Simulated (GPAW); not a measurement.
# What local fields do to BeTe

BeTe (space group F4̄3m, No. 216); a = 5.666 Å. The run used PBE in GPAW, in the random-phase approximation with local fields, on a mesh of 16 × 16 × 16 k-points, with Lorentzian lines of 0.20 eV full width, widened afterwards by a Gaussian of 0.29 eV to dampen the ripples of the k-mesh.

An outer field makes the electrons answer unevenly within the cell, and that unevenness acts back on them. Leaving it out gives the dashed curve.

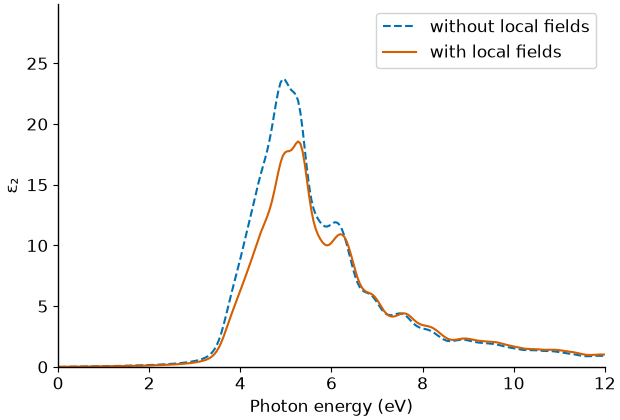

Local fields take the electrons' dielectric constant ε∞ from 7.78 to 6.70, a change of −13.8 %. Over the range shown they shrink the area under ε₂ by 14 %.

Weak waves in the curves can still stem from the k-mesh. The attraction between electron and hole is left out; it would move strength to lower energies. The smallest gap of all, 2.03 eV on the mesh, is indirect; the weak absorption that sets in there needs phonons and is missing here. PBE as a rule gives too small gaps, so direct absorption probably starts at a higher energy in the real crystal. Spin–orbit coupling, sizeable for Te, isn't included.

Values given without a source come from calculations.

Wall times in the study that this comes from, which may hold more runs than are used here (GPAW, PBE, BeTe, 2 atoms, cutoff 450 eV), all on 1 thread of Intel Xeon 6975P-C (Granite Rapids), shared host:

| run | k-mesh | local-field cutoff | wall time |
| --- | --- | --- | --- |
| SCF | 7×7×7 | – | 2.5 s |
| states at fixed density | 16×16×16 | – | 36 s |
| dielectric function | 16×16×16 | 60 eV | 5.3 s |

Each time is that of one step. Some steps read the files of earlier runs, which need not all be listed here.
